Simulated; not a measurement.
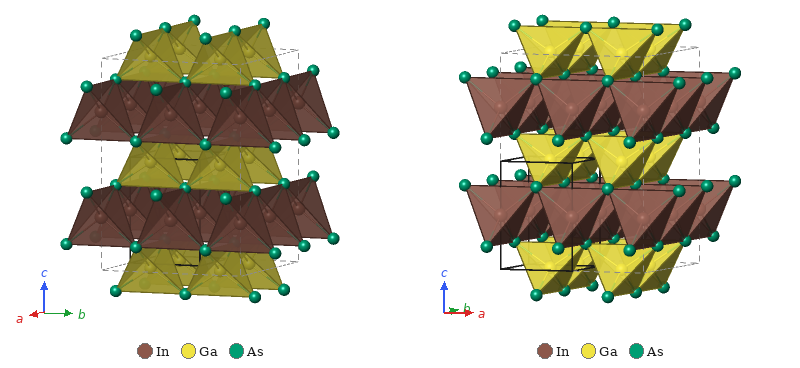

Polyhedra are drawn about Ga and In (bonds: As–Ga below 2.8 Å and As–In below 3 Å); other atoms are plain spheres. Two views of the same piece.

The compound is InGaAs₂ (space group P-4m2, No. 115), taken as the input geometry of an electronic-structure calculation (not necessarily at equilibrium).

### What figure surrounds each Ga or In atom, and what does it share with the other drawn polyhedra?

Ga: GaAs4 tetrahedron, sharing corners with twelve neighbours; In: InAs4 tetrahedron, sharing corners with twelve neighbours.

### What is the connectivity of the polyhedra: isolated, groups, chains, layers or framework?

They form a three-dimensional framework of corner-sharing tetrahedra.

### How far apart are the centres of linked polyhedra?

Centre to centre across a shared corner: 4.22 Å.

Timing: the LDA single point behind this (4 atoms in its input) was stopped at its time limit after 54 s of wall time on one thread (processor not recorded). The program was a development build.
